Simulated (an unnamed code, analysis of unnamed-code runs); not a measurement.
# Migration in Ba2ZnF6 (I4/mmm): V_F hop (2.8 Å), charge +1

Aim: the barrier of one jump in Ba2ZnF6 (I4/mmm) at charge +1: V_F hop (2.8 Å). The model is a cell of 36 host atoms with 1 F taken out; F is the atom that moves.

Main program and level: unnamed code; plane-wave PAW DFT, LDA; nudged elastic band between two relaxed defect structures at fixed charge in a uniform background.

## Step 1: Set-up

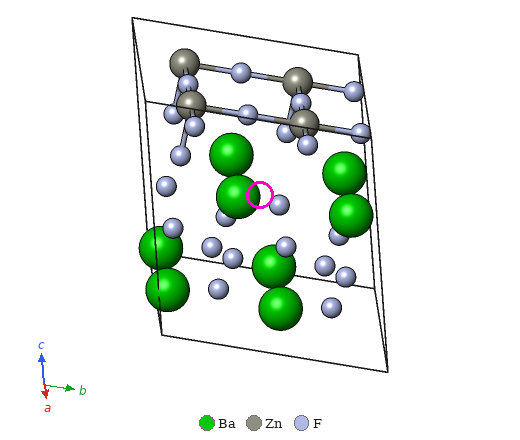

The starting structure, seen slightly off an axis (barium green, zinc grey, fluorine light blue). A ring marks the middle of the ideal hop wherever no atom is near it.

The cell holds 35 atoms: 8 Ba, 4 Zn and 23 F. Its edges and angles: a = 8.074 Å, b = 8.074 Å, c = 8.266 Å, α = 104.1°, β = 104.1°, γ = 90.0°. It derives from Ba2ZnF6 (space group I4/mmm). Nearest the centre at fractional (0.657, 0.532, 0.629): F25 at 1.42 Å, Ba1 at 2.32 Å, Ba19 at 2.32 Å, F34 at 2.47 Å, F17 at 2.47 Å, Ba29 at 2.75 Å, Zn30 at 3.05 Å, F32 at 3.05 Å. The cell carries charge +1.

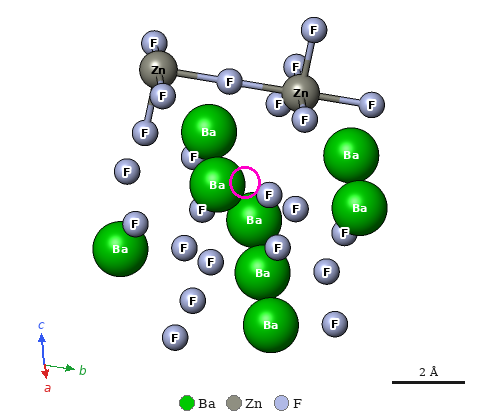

The atoms within 5 Å of the centre. A ring marks the middle of the ideal hop wherever no atom is near it.

The cell's shortest repeat is 8.1 Å.

## Step 2: Relaxation of the start point, charge +1

The ends come first: from an unrelaxed start the top is counted from too high an energy, and the barrier comes out too low. Small random displacements break the symmetry of the ideal sites, so that the defect can distort if it gains by it. The charge of +1 is set by the electron count, and a uniform background keeps the cell neutral.

Input file qp1.start/input.yaml:

```yaml
crystal:
  lattice:
    - [0.0, -8.07388578, 0.0]
    - [8.07388578, 0.0, 0.0]
    - [-2.01847145, 2.01847145, 7.75712518]
  atoms:
    - { symbol: Ba, position: [0.42505015, 0.42505015, 0.7002006] }
    - { symbol: Ba, position: [0.07494985, 0.07494985, 0.2997994] }
    - { symbol: Zn, position: [0.25, 0.25, 0.0] }
    - { symbol: F, position: [0.31169821, 0.31169821, 0.24679284] }
    - { symbol: F, position: [0.18830179, 0.18830179, 0.75320716] }
    - { symbol: F, position: [0.25, 0.0, 0.0] }
    - { symbol: F, position: [0.125, 0.375, 0.5] }
    - { symbol: F, position: [0.375, 0.125, 0.5] }
    - { symbol: F, position: [0.0, 0.25, 0.0] }
    - { symbol: Ba, position: [0.42505015, 0.92505015, 0.7002006] }
    - { symbol: Ba, position: [0.07494985, 0.57494985, 0.2997994] }
    - { symbol: Zn, position: [0.25, 0.75, 0.0] }
    - { symbol: F, position: [0.31169821, 0.81169821, 0.24679284] }
    - { symbol: F, position: [0.18830179, 0.68830179, 0.75320716] }
    - { symbol: F, position: [0.25, 0.5, 0.0] }
    - { symbol: F, position: [0.125, 0.875, 0.5] }
    - { symbol: F, position: [0.375, 0.625, 0.5] }
    - { symbol: F, position: [0.0, 0.75, 0.0] }
    - { symbol: Ba, position: [0.92505015, 0.42505015, 0.7002006] }
    - { symbol: Ba, position: [0.57494985, 0.07494985, 0.2997994] }
    - { symbol: Zn, position: [0.75, 0.25, 0.0] }
    - { symbol: F, position: [0.81169821, 0.31169821, 0.24679284] }
    - { symbol: F, position: [0.68830179, 0.18830179, 0.75320716] }
    - { symbol: F, position: [0.75, 0.0, 0.0] }
    - { symbol: F, position: [0.625, 0.375, 0.5] }
    - { symbol: F, position: [0.875, 0.125, 0.5] }
    - { symbol: F, position: [0.5, 0.25, 0.0] }
    - { symbol: Ba, position: [0.92505015, 0.92505015, 0.7002006] }
    - { symbol: Ba, position: [0.57494985, 0.57494985, 0.2997994] }
    - { symbol: Zn, position: [0.75, 0.75, 0.0] }
    - { symbol: F, position: [0.81169821, 0.81169821, 0.24679284] }
    - { symbol: F, position: [0.75, 0.5, 0.0] }
    - { symbol: F, position: [0.625, 0.875, 0.5] }
    - { symbol: F, position: [0.875, 0.625, 0.5] }
    - { symbol: F, position: [0.5, 0.75, 0.0] }
total_charge: 1
basis:
  ecutwfc: 420
  xc_grid: 2
hamiltonian:
  xc: lda
kpoints:
  mp_grid: { grid: [1, 1, 1] }
scf:
  occupations: { method: fixed }
  max_iter: 60
output:
  forces: true
relax:
  f_tol: 0.02
  max_steps: 70
  random_displacement: { amplitude: 0.03, seed: 7251 }
```

Run with:

```sh
$ dft run input.yaml --threads 4 --pin off --max-ram 7536MiB --backend cpu --events-out ev --progress --plain --runs-dir out
```

Numbers of over 12 decimals in the logs are rounded to 6 here.

What it wrote:

```text
[... repeated set-up lines and file paths are left out, and long positions are rounded to six places ...]
The last accepted step is kept in <dir> (removed where the run ends without a failure and the disk answers)
Engine: dft, aarch64-unknown-linux-gnu
Pseudopotentials: kind: paw
Pseudopotential: Ba, paw, valence charge 10, recommended cutoff 420 eV (normal), Ba.paw
Pseudopotential: Zn, paw, valence charge 12, recommended cutoff 420 eV (normal), Zn.paw
Pseudopotential: F, paw, valence charge 7, recommended cutoff 420 eV (normal), F.paw
Functional definition: SPW92
  exchange = slater_x
  correlation = pw_c
Crystal: 35 atoms, lattice volume = 505.669 Å³
Basis set: ecut = 420 eV, 9911 PW (Γ), exchange–correlation on 108×108×120 points (8 copies of the dense FFT grid, shifted against one another)
Bands: 179, of which v1, the nominal top of the filled ones, is band 144 counted from 1 (143 counted from 0)
Symmetry: 1 space group operations
k-points: 1
Non-local potential: Ba, projectors of the file, l = 0: 3, l = 1: 2, l = 2: 2, l = 3: 2
Non-local potential: Zn, projectors of the file, l = 0: 2, l = 1: 2, l = 2: 3, l = 3: 1
Non-local potential: F, projectors of the file, l = 0: 2, l = 1: 2, l = 2: 1
PAW form: soft (Blöchl's): semilocal exchange-correlation on the pseudo side does not see the compensation charge
PAW frozen core: Ba, regenerated for the run's functional, and the local potential with it (the file was generated under x = pbe(κ = 0.804, μ = 0.219515), c = pbe(β = 0.066725))
PAW frozen core: Zn, regenerated for the run's functional, and the local potential with it (the file was generated under x = pbe(κ = 0.804, μ = 0.219515), c = pbe(β = 0.066725))
PAW frozen core: F, regenerated for the run's functional, and the local potential with it (the file was generated under x = pbe(κ = 0.804, μ = 0.219515), c = pbe(β = 0.066725))
PAW one-centre angular grid: Ba, 194 points (default); XC on 64 Gauss nodes
PAW one-centre angular grid: Zn, 590 points (default); XC on 64 Gauss nodes
PAW one-centre angular grid: F, 110 points (default); XC on 64 Gauss nodes
Initial density: superposition of atomic densities (neutral atoms scaled as one to the charged cell's electrons: chi_scale 0, normalization atom), corrected by the library's trained network
Initial wavefunctions: pseudopotential atomic-orbital guess
Functional: x = slater, c = lda
SCF iter   1: F=—  HF=-77540.816465 eV  |F-HF|=—  |Δ(HF+E_count)|=         —  Δρ=1.16e-2  dr2=1.22e0  ethr=1.77e-3  ⟨swp⟩=4.0  Hψ=648  notcnv=0  defer=33
preconditioner: auto → Resta (q_TF=auto, 2.484 Å⁻¹)  ε∞=4.0  [insulator: Δε(μ)=3.840 eV  Ē_g=16.107 eV  n_scr=124 (ndim 8)  ℏωp=28.0 eV  f_vac=0.013  ε∞_Penn≈4.0]
SCF iter   2: F=—  HF=-77540.513165 eV  |F-HF|=—  |Δ(HF+E_count)|=   3.03e-1  Δρ=4.78e-3  dr2=3.54e-1  ethr=4.24e-4  ⟨swp⟩=2.0  Hψ=272  notcnv=0  defer=33
SCF iter   3: F=—  HF=-77540.418663 eV  |F-HF|=—  |Δ(HF+E_count)|=   9.45e-2  Δρ=3.21e-3  dr2=9.63e-2  ethr=1.23e-4  ⟨swp⟩=3.0  Hψ=265  notcnv=0  defer=33
SCF iter   4: F=—  HF=-77540.392376 eV  |F-HF|=—  |Δ(HF+E_count)|=   2.63e-2  Δρ=1.45e-3  dr2=9.30e-3  ethr=3.34e-5  ⟨swp⟩=3.0  Hψ=284  notcnv=0  defer=33
SCF iter   5: F=—  HF=-77540.392437 eV  |F-HF|=—  |Δ(HF+E_count)|=   6.15e-5  Δρ=6.70e-4  dr2=1.81e-3  ethr=3.23e-6  ⟨swp⟩=2.0  Hψ=239  notcnv=0  defer=33
SCF iter   6: F=—  HF=-77540.391827 eV  |F-HF|=—  |Δ(HF+E_count)|=   6.10e-4  Δρ=1.70e-4  dr2=1.52e-4  ethr=6.27e-7  ⟨swp⟩=2.0  Hψ=239  notcnv=0  defer=33
SCF iter   7: F=—  HF=-77540.391962 eV  |F-HF|=—  |Δ(HF+E_count)|=   1.36e-4  Δρ=1.47e-4  dr2=7.16e-5  ethr=5.26e-8  ⟨swp⟩=2.0  Hψ=277  notcnv=0  defer=33
SCF iter   8: F=-77540.391948 eV  HF=-77540.391950 eV  |F-HF|=2.35e-6  |Δ(HF+E_count)|=   1.21e-5  Δρ=3.95e-5  dr2=5.33e-6  ethr=3.47e-9  ⟨swp⟩=3.0  Hψ=752  notcnv=0
SCF 1 converged in 8 iterations: F = -77540.391948 eV  dr2 = 5.33e-6
  greatest PAW one-centre occupation: 0.995 electrons in one spin orbital (limit 2), on the Zn atom at site 29 (counted from 0), in its partial waves of l = 2
relax step   1: F+E_penalty+E_count = -77540.39194801 eV  Δ(F+E_penalty+E_count) = +0.000e0 eV  max|allowed force component| = 1.752e0 eV/Å  Δτ_max = 0.0000 Å  (8 SCF iters, dr2 threshold 1.00e-5 eV, accepted)
[... the SCF cycles and remarks between the steps are left out from here to the last step ...]
relax step   2: F+E_penalty+E_count = -77540.74576201 eV  Δ(F+E_penalty+E_count) = -3.538e-1 eV  max|allowed force component| = 8.965e-1 eV/Å  Δτ_max = 0.1949 Å  (7 SCF iters, dr2 threshold 1.00e-4 eV, accepted)
relax step   3: F+E_penalty+E_count = -77541.21823873 eV  Δ(F+E_penalty+E_count) = -4.725e-1 eV  max|allowed force component| = 1.978e-1 eV/Å  Δτ_max = 0.2000 Å  (7 SCF iters, dr2 threshold 5.02e-5 eV, accepted)
relax step   4: F+E_penalty+E_count = -77541.26914271 eV  Δ(F+E_penalty+E_count) = -5.090e-2 eV  max|allowed force component| = 1.371e-1 eV/Å  Δτ_max = 0.2000 Å  (8 SCF iters, dr2 threshold 2.44e-6 eV, accepted)
relax step   5: F+E_penalty+E_count = -77541.28184934 eV  Δ(F+E_penalty+E_count) = -1.271e-2 eV  max|allowed force component| = 3.202e-2 eV/Å  Δτ_max = 0.1100 Å  (7 SCF iters, dr2 threshold 1.18e-6 eV, accepted)
relax step   6: F+E_penalty+E_count = -77541.28325772 eV  Δ(F+E_penalty+E_count) = -1.408e-3 eV  max|allowed force component| = 4.124e-3 eV/Å  Δτ_max = 0.0297 Å  (7 SCF iters, accepted)
SCF iter   1: F=—  HF=-77541.285283 eV  |F-HF|=—  |Δ(HF+E_count)|=         —  Δρ=1.92e-3  dr2=6.89e-3  ethr=2.37e-5  ⟨swp⟩=4.0  Hψ=381  notcnv=0  defer=33
SCF iter   2: F=—  HF=-77541.282960 eV  |F-HF|=—  |Δ(HF+E_count)|=   2.32e-3  Δρ=8.36e-4  dr2=1.31e-3  ethr=2.39e-6  ⟨swp⟩=2.0  Hψ=283  notcnv=0  defer=33
SCF iter   3: F=—  HF=-77541.282534 eV  |F-HF|=—  |Δ(HF+E_count)|=   4.27e-4  Δρ=1.44e-4  dr2=4.10e-5  ethr=4.55e-7  ⟨swp⟩=2.0  Hψ=288  notcnv=0  defer=33
SCF iter   4: F=—  HF=-77541.283455 eV  |F-HF|=—  |Δ(HF+E_count)|=   9.21e-4  Δρ=6.12e-5  dr2=8.04e-6  ethr=1.42e-8  ⟨swp⟩=2.0  Hψ=287  notcnv=0  defer=28
SCF iter   5: F=—  HF=-77541.283454 eV  |F-HF|=—  |Δ(HF+E_count)|=   7.33e-7  Δρ=2.85e-5  dr2=1.90e-6  ethr=2.79e-9  ⟨swp⟩=2.0  Hψ=240  notcnv=0  defer=28
SCF iter   6: F=—  HF=-77541.283454 eV  |F-HF|=—  |Δ(HF+E_count)|=   1.47e-7  Δρ=7.49e-6  dr2=2.17e-7  ethr=6.61e-10  ⟨swp⟩=2.0  Hψ=284  notcnv=0  defer=28
SCF iter   7: F=-77541.283454 eV  HF=-77541.283454 eV  |F-HF|=7.47e-9  |Δ(HF+E_count)|=   5.91e-8  Δρ=1.70e-6  dr2=1.56e-8  ethr=3.47e-11  ⟨swp⟩=4.0  Hψ=615  notcnv=0
SCF 7 converged in 7 iterations: F = -77541.283454 eV  dr2 = 1.56e-8
relax step   7: F+E_penalty+E_count = -77541.28345381 eV  Δ(F+E_penalty+E_count) = -1.961e-4 eV  max|allowed force component| = 9.007e-3 eV/Å  Δτ_max = 0.0232 Å  (7 SCF iters, accepted)
SCF converged after 7 iterations
Free energy (F): -77541.283454 eV
Harris-Foulkes:  -77541.283454 eV  (|F-HF|=7.47e-9)
Internal energy: -77541.283454 eV  (E = F + TS)
E sigma→0 (E₀):  -77541.283454 eV
Fermi energy:    5.968630 eV
--- Per-component energies (eV) ---
  E_band       = -503.815018
  E_kinetic    = 6608.759808
  E_local      = -22989.115876  (includes V_loc(G=0)·N_el)
  E_nonlocal   = 4724.444655
  E_hartree    = 9136.750933
  E_xc         = -3675.229593
  E_vxc        = -3629.299013  (∫ρ·V_xc dr)
  E_paw        = -51828.084023  (= ΣΔE_a)
  E_vpaw       = -3492.158391  (= ΣTr[D̂ρ^β])
  E_aug_tail   = 0.044944  (compensation charges beyond the density's cutoff)
  E_ewald      = -19529.947783
  E_core_change = 11.093480  (= ΣΔE_core)
  E_smearing   = -0.000000  (= −TS)
  E_closure    = 0.000000  (closes the sum)
  E_deformation_potential = 17.065912  (in the stress; not in F)
  Σ components = -77541.283454   (vs F -77541.283454, Δ=0.00e0)
--- Forces (eV/Å), atoms counted from 1 ---
  atom   1  Ba    -0.00114725    -0.00084881     0.00226961
  atom   2  Ba    -0.00261757     0.00154021    -0.00532354
  atom   3  Zn     0.00213902     0.00213939     0.00100335
  atom   4  F     -0.00168679    -0.00026256    -0.00820310
  atom   5  F     -0.00128302     0.00126794     0.00090411
  atom   6  F      0.00038546     0.00151626     0.00066602
  atom   7  F     -0.00068030     0.00019414     0.00303170
  atom   8  F     -0.00087769     0.00125395     0.00302376
  atom   9  F      0.00246880    -0.00106330    -0.00009929
  atom  10  Ba     0.00049397     0.00025442     0.00056198
  atom  11  Ba     0.00458400    -0.00161444    -0.00583342
  atom  12  Zn    -0.00093781     0.00235173    -0.00227802
  atom  13  F      0.00072263     0.00000061    -0.00900716
  atom  14  F      0.00041853    -0.00094554     0.00379104
  atom  15  F     -0.00058064    -0.00130450     0.00088415
  atom  16  F      0.00029738    -0.00050280     0.00293623
  atom  17  F      0.00051321     0.00154361     0.00186088
  atom  18  F     -0.00207243    -0.00128924     0.00276064
  atom  19  Ba    -0.00040692     0.00111054     0.00402900
  atom  20  Ba    -0.00082985    -0.00288642    -0.00387277
  atom  21  Zn     0.00040021    -0.00250458    -0.00134967
  atom  22  F     -0.00122477     0.00146939    -0.00874931
  atom  23  F      0.00023676    -0.00087478     0.00323225
  atom  24  F     -0.00006055     0.00165112     0.00286850
  atom  25  F     -0.00164887    -0.00154400     0.00137517
  atom  26  F      0.00029977    -0.00001685     0.00155809
  atom  27  F     -0.00199403    -0.00184423     0.00045388
  atom  28  Ba    -0.00007744    -0.00009681     0.00253116
  atom  29  Ba     0.00179354     0.00098230    -0.00132104
  atom  30  Zn    -0.00037075    -0.00486147    -0.00270599
  atom  31  F     -0.00049636     0.00147306    -0.00096547
  atom  32  F      0.00107683     0.00427551     0.00371359
  atom  33  F      0.00164028    -0.00111922     0.00071014
  atom  34  F     -0.00010327    -0.00062275     0.00070492
  atom  35  F      0.00166298     0.00119551     0.00483654
  max |Σ_I F_I| component: 3.71e-5 eV/Å
--- Relaxed structure (7 steps of the walk, 7 accepted, 0 SCFs on fresh bases) ---
  F+E_penalty+E_count = -77541.28345381 eV   max|allowed force component| = 9.007e-3 eV/Å
  atoms:
    - { symbol: Ba, position: [0.420579, 0.415975, 0.704781] }
    - { symbol: Ba, position: [0.076721, 0.075039, 0.292844] }
    - { symbol: Zn, position: [0.251938, 0.252995, 0.006037] }
    - { symbol: F, position: [0.314521, 0.318681, 0.250967] }
    - { symbol: F, position: [0.190068, 0.186171, 0.758655] }
    - { symbol: F, position: [0.285470, 0.002701, 0.010866] }
    - { symbol: F, position: [0.126425, 0.370560, 0.498420] }
    - { symbol: F, position: [0.370935, 0.121312, 0.497315] }
    - { symbol: F, position: [-0.000369, 0.217652, 0.000804] }
    - { symbol: Ba, position: [0.417470, 0.932838, 0.707415] }
    - { symbol: Ba, position: [0.080354, 0.575842, 0.312831] }
    - { symbol: Zn, position: [0.249453, 0.748962, -0.004675] }
    - { symbol: F, position: [0.318517, 0.802186, 0.237822] }
    - { symbol: F, position: [0.182799, 0.694044, 0.753180] }
    - { symbol: F, position: [0.213255, 0.500773, -0.003279] }
    - { symbol: F, position: [0.124858, 0.876461, 0.494342] }
    - { symbol: F, position: [0.385178, 0.629443, 0.518911] }
    - { symbol: F, position: [-0.016759, 0.779941, -0.019043] }
    - { symbol: Ba, position: [0.935513, 0.417135, 0.703978] }
    - { symbol: Ba, position: [0.575578, 0.077954, 0.311420] }
    - { symbol: Zn, position: [0.748585, 0.251364, -0.004513] }
    - { symbol: F, position: [0.809593, 0.321253, 0.237959] }
    - { symbol: F, position: [0.688777, 0.184655, 0.752925] }
    - { symbol: F, position: [0.716206, -0.012347, -0.015672] }
    - { symbol: F, position: [0.628974, 0.382193, 0.515709] }
    - { symbol: F, position: [0.877705, 0.125238, 0.492695] }
    - { symbol: F, position: [0.500573, 0.286183, 0.000399] }
    - { symbol: Ba, position: [0.932034, 0.933651, 0.699917] }
    - { symbol: Ba, position: [0.575068, 0.574228, 0.309034] }
    - { symbol: Zn, position: [0.751807, 0.753791, 0.012986] }
    - { symbol: F, position: [0.803629, 0.802681, 0.254633] }
    - { symbol: F, position: [0.767060, 0.504831, -0.039079] }
    - { symbol: F, position: [0.627050, 0.872371, 0.516787] }
    - { symbol: F, position: [0.871743, 0.626588, 0.516779] }
    - { symbol: F, position: [0.501913, 0.716622, -0.040340] }
```

Elapsed: 14 s, on 4 threads of Arm Neoverse V1, shared host; peak memory 0.58 GiB.

Relaxation path:

```csv
step,energy less that of the first step (eV),largest force component (eV/Å)
1,0.0000,1.7525
2,-0.3538,0.8965
3,-0.8263,0.1978
4,-0.8772,0.1371
5,-0.8899,0.0320
6,-0.8913,0.0041
7,-0.8915,0.0090
```

The atoms that moved most (Å, from the sites as typed, ahead of the random displacement, the mean shift of all atoms taken out):

```csv
atom,dx,dy,dz,length
F32,0.116,-0.218,-0.302,0.391
F35,-0.190,-0.099,-0.312,0.379
F18,0.278,0.095,-0.147,0.329
F15,0.011,0.288,-0.025,0.290
F27,0.289,-0.006,0.004,0.289
F6,-0.002,-0.266,0.085,0.279
F24,-0.070,0.239,-0.121,0.277
F9,-0.265,0.003,0.007,0.265
```

Final coordinates:

```xyz
35
Lattice="0.0000 -8.0739 0.0000 8.0739 0.0000 0.0000 -2.0185 2.0185 7.7571" Properties=species:S:1:pos:R:3 pbc="T T T"
Ba    1.9360   -1.9731    5.4671
Ba    0.0148   -0.0283    2.2716
Zn    2.0305   -2.0219    0.0468
F     2.0664   -2.0328    1.9468
F    -0.0282   -0.0033    5.8850
F    -0.0001   -2.2829    0.0843
F     1.9858   -0.0147    3.8663
F    -0.0244   -1.9911    3.8577
F     1.7557    0.0046    0.0062
Ba    6.1037   -1.9427    5.4875
Ba    4.0178   -0.0173    2.4267
Zn    6.0565   -2.0235   -0.0363
F     5.9967   -2.0916    1.8448
F     4.0834    0.0444    5.8425
F     4.0498   -1.7284   -0.0254
F     6.0786   -0.0103    3.8347
F     4.0346   -2.0625    4.0253
F     6.3356    0.0969   -0.1477
Ba    1.9469   -6.1323    5.4608
Ba    0.0008   -4.0186    2.4157
Zn    2.0386   -6.0531   -0.0350
F     2.1134   -6.0562    1.8459
F    -0.0289   -4.0414    5.8405
F    -0.0681   -5.8142   -0.1216
F     2.0448   -4.0373    4.0004
F     0.0167   -6.0920    3.8219
F     2.3098   -4.0408    0.0031
Ba    6.1254   -6.1124    5.4293
Ba    4.0125   -4.0193    2.3972
Zn    6.0598   -6.0438    0.1007
F     5.9668   -5.9744    1.9752
F     4.1548   -6.2720   -0.3031
F     6.0003   -4.0196    4.0088
F     4.0159   -5.9952    4.0087
F     5.8674   -4.1338   -0.3129
```

Neighbours of F25 at the end:

```csv
atom,distance (Å)
Ba1,2.535
Ba29,2.538
Ba19,2.556
Ba20,2.586
F23,2.772
F34,2.778
F17,2.804
F4,2.870
F26,2.893
F8,2.914
```

Read from the output:

- free energy: -77541.2835 eV
- largest move from the ideal geometry of this structure, a common shift of the far atoms taken out: 0.3837 Å

The relaxation gained 0.892 eV and ended with a largest force component of 0.0090 eV/Å.

(Continued in part 2 of 4.)

[Logs are printed without paths, hosts, clocks, repeated set-up lines and the standing remarks that a program may print on its own settings, such as how far it seeks lower states.]

[Hosts, paths, dates, database ids (printed as entryN), source tags and the programs' standing remarks are cut or masked in the printed files.]
